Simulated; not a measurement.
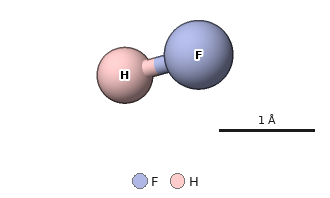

Figure 1. The input geometry (ball-and-stick view, seen at a tilt).

Run report: HF, geometry relaxation

System: HF.
Method: RKS PBE0-D4/def2-TZVP.

**The input**
```yaml
crystal:
  periodic: [false, false, false]
  atoms:
    - {symbol: F, position_ang: [0.036141, 2.340094, 0.848884]}
    - {symbol: H, position_ang: [0.212182, 1.514390, 0.447234]}
basis:
  gaussian: {orbitals: def2-TZVP}
hamiltonian: {xc: pbe0, dispersion: d4}
relax: {f_tol: 0.005, max_steps: 200}
```

Run as:
```bash
dft run in.yaml --threads 4 --pin off --events-out ev --progress --plain --max-ram 9574MiB
```

**The program's output**
```
Functional definition: PBE0
  name "PBE0"
  cite "Adamo & Barone, J. Chem. Phys. 110, 6158 (1999) doi:10.1063/1.478522"
  cite "Perdew, Burke & Ernzerhof, Phys. Rev. Lett. 77, 3865 (1996) doi:10.1103/PhysRevLett.77.3865"
  parent pbe
  parameter a = 0.25
  parameter kappa = 0.804
  parameter beta = 0.06672455060314922
  exchange = (1 - a)*pbe_x(kappa = kappa, mu = beta*pi^2/3) + a*exact_x
  correlation = pbe_c(beta = beta)
200 factors; their error is unknown
mean field evaluation 1: about -2730.4142 eV, gradient 3.1e1 eV
mean field evaluation 2: about -2729.1018 eV, gradient 4.6e1 eV
mean field evaluation 4: about -2731.7825 eV, gradient 1.3e-1 eV
mean field evaluation 8: about -2731.7952 eV, gradient 1.1e-2 eV
mean field -2731.79521038 eV, -100.3916223041 hartree, gradient 6.8e-6 eV, S^2 0.000000; 0 other end points of the search recorded, 0 dependent functions left out
the calculation of the forces begins
reference -2731.79521903 eV, -100.3916226222 hartree; 5, 5 occupied and 32, 32 virtual orbitals, 200 factors
relax step   1: F+E_penalty+E_count = -2731.79672855 eV  Δ(F+E_penalty+E_count) = +0.000e0 eV  max|allowed force component| = 7.561e-1 eV/Å  Δτ_max = 0.0000 Å  (21 SCF iters, accepted)
these checks for a lower state are left out or cut short: starts, cluster_reference, orbital_swaps, neighbouring_geometries, increment
200 factors; their error is unknown
mean field evaluation 16: about -2731.7887 eV, gradient 1.5e-3 eV
mean field -2731.80140641 eV, -100.3918500040 hartree, gradient 2.5e-5 eV, S^2 0.000000; 0 other end points of the search recorded, 0 dependent functions left out
the calculation of the forces begins
reference -2731.80141489 eV, -100.3918503158 hartree; 5, 5 occupied and 32, 32 virtual orbitals, 200 factors
relax step   2: F+E_penalty+E_count = -2731.80292072 eV  Δ(F+E_penalty+E_count) = -6.192e-3 eV  max|allowed force component| = 1.652e-1 eV/Å  Δτ_max = 0.0059 Å  (25 SCF iters, accepted)
these checks for a lower state are left out or cut short: starts, cluster_reference, orbital_swaps, neighbouring_geometries, increment
200 factors; their error is unknown
mean field -2731.80169956 eV, -100.3918607770 hartree, gradient 2.5e-5 eV, S^2 0.000000; 0 other end points of the search recorded, 0 dependent functions left out
the calculation of the forces begins
reference -2731.80170799 eV, -100.3918610870 hartree; 5, 5 occupied and 32, 32 virtual orbitals, 200 factors
relax step   3: F+E_penalty+E_count = -2731.80321281 eV  Δ(F+E_penalty+E_count) = -2.921e-4 eV  max|allowed force component| = 6.536e-3 eV/Å  Δτ_max = 0.0016 Å  (25 SCF iters, accepted)
these checks for a lower state are left out or cut short: starts, cluster_reference, orbital_swaps, neighbouring_geometries, increment
200 factors; their error is unknown
mean field evaluation 32: about -2731.7890 eV, gradient 2.0e-5 eV
mean field -2731.80169967 eV, -100.3918607811 hartree, gradient 2.5e-5 eV, S^2 0.000000; 0 other end points of the search recorded, 0 dependent functions left out
the calculation of the forces begins
reference -2731.80170811 eV, -100.3918610912 hartree; 5, 5 occupied and 32, 32 virtual orbitals, 200 factors
relax step   4: F+E_penalty+E_count = -2731.80321299 eV  Δ(F+E_penalty+E_count) = -1.815e-7 eV  max|allowed force component| = 5.049e-3 eV/Å  Δτ_max = 0.0001 Å  (25 SCF iters, accepted)
these checks for a lower state are left out or cut short: starts, cluster_reference, orbital_swaps, neighbouring_geometries, increment
200 factors; their error is unknown
mean field -2731.80169997 eV, -100.3918607921 hartree, gradient 2.5e-5 eV, S^2 0.000000; 0 other end points of the search recorded, 0 dependent functions left out
the calculation of the forces begins
reference -2731.80170840 eV, -100.3918611022 hartree; 5, 5 occupied and 32, 32 virtual orbitals, 200 factors
relax step   5: F+E_penalty+E_count = -2731.80321326 eV  Δ(F+E_penalty+E_count) = -2.693e-7 eV  max|allowed force component| = 8.305e-7 eV/Å  Δτ_max = 0.0000 Å  (25 SCF iters, accepted)
200 factors; their error is unknown
mean field evaluation 64: about -2731.8017 eV, gradient 1.7e-4 eV
```

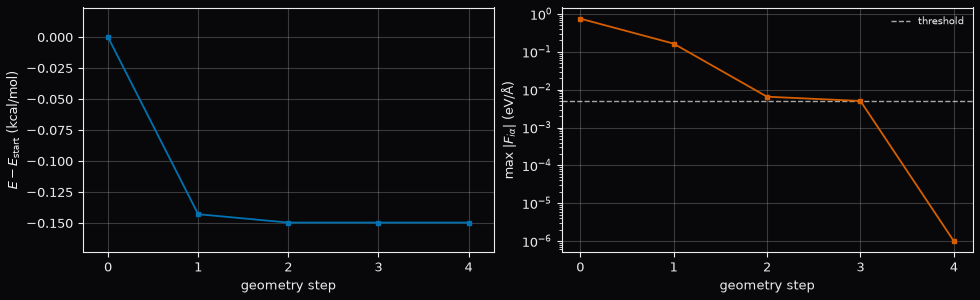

Figure 2. Progress of the relaxation, step by step (the first geometry is step 0 here and step 1 in the log). The energy falls by 0.15 kcal/mol in 4 geometry steps. The largest force component goes from 0.76 to under 0.0001 eV/Å. The largest moves after the best rigid fit, 0.007 Å, are those of F1 and H2. Largest moves by element: H 0.007 Å, F 0.007 Å. Among the contacts that change: F1–H2 0.935 → 0.920 Å. (Atoms are counted from 1 in the order of the input.)

```
mean field -2731.80169997 eV, -100.3918607921 hartree, gradient 2.5e-5 eV, S^2 0.000000; 1 other end points of the search recorded, 0 dependent functions left out
the calculation of the forces begins
reference -2731.80170840 eV, -100.3918611022 hartree; 5, 5 occupied and 32, 32 virtual orbitals, 200 factors
Total energy: -2731.80322170 eV, -100.3919167147 hartree
Atom 0 at     0.037542     2.333523     0.845688 Å, force     0.000000    -0.000001    -0.000000 eV/Å
Atom 1 at     0.210781     1.520961     0.450430 Å, force    -0.000000     0.000001     0.000000 eV/Å
Dipole moment:     0.075472    -0.353996    -0.172195 e Å
```

**Trajectory as extended XYZ (Å, eV, eV/Å), 5 frames, from step=1 to step=5**
```
2
Properties=species:S:1:pos:R:3:forces:R:3 step=1 energy=-2731.79673
F     0.0361    2.3401    0.8489    0.1612  -0.7561  -0.3678
H     0.2122    1.5144    0.4472   -0.1612   0.7561   0.3678
2
Properties=species:S:1:pos:R:3:forces:R:3 step=2 energy=-2731.80292
F     0.0372    2.3349    0.8464    0.0352  -0.1652  -0.0804
H     0.2111    1.5196    0.4498   -0.0352   0.1652   0.0804
2
Properties=species:S:1:pos:R:3:forces:R:3 step=3 energy=-2731.80321
F     0.0376    2.3335    0.8457   -0.0014   0.0065   0.0032
H     0.2108    1.5210    0.4505    0.0014  -0.0065  -0.0032
2
Properties=species:S:1:pos:R:3:forces:R:3 step=4 energy=-2731.80321
F     0.0375    2.3336    0.8457    0.0011  -0.0050  -0.0025
H     0.2108    1.5209    0.4504   -0.0011   0.0050   0.0025
2
Properties=species:S:1:pos:R:3:forces:R:3 step=5 energy=-2731.80321
F     0.0375    2.3335    0.8457    0.0000   0.0000   0.0000
H     0.2108    1.5210    0.4504    0.0000   0.0000   0.0000
```

**Key numbers**

```tsv
quantity	value
outcome	converged
total energy	−2731.8032 eV
mean-field energy	−2731.8017 eV
dispersion energy	−0.0015 eV
SCF solution under orbital rotations	stable
largest force (length of the vector) at the end	under 0.001 eV/Å
dipole moment	1.93 D
hardware	4 threads of Arm Neoverse V1, 23 GiB of memory available, shared host
wall time	0.55 s (CPU time 1.5 s)
peak memory	0.43 GiB
```
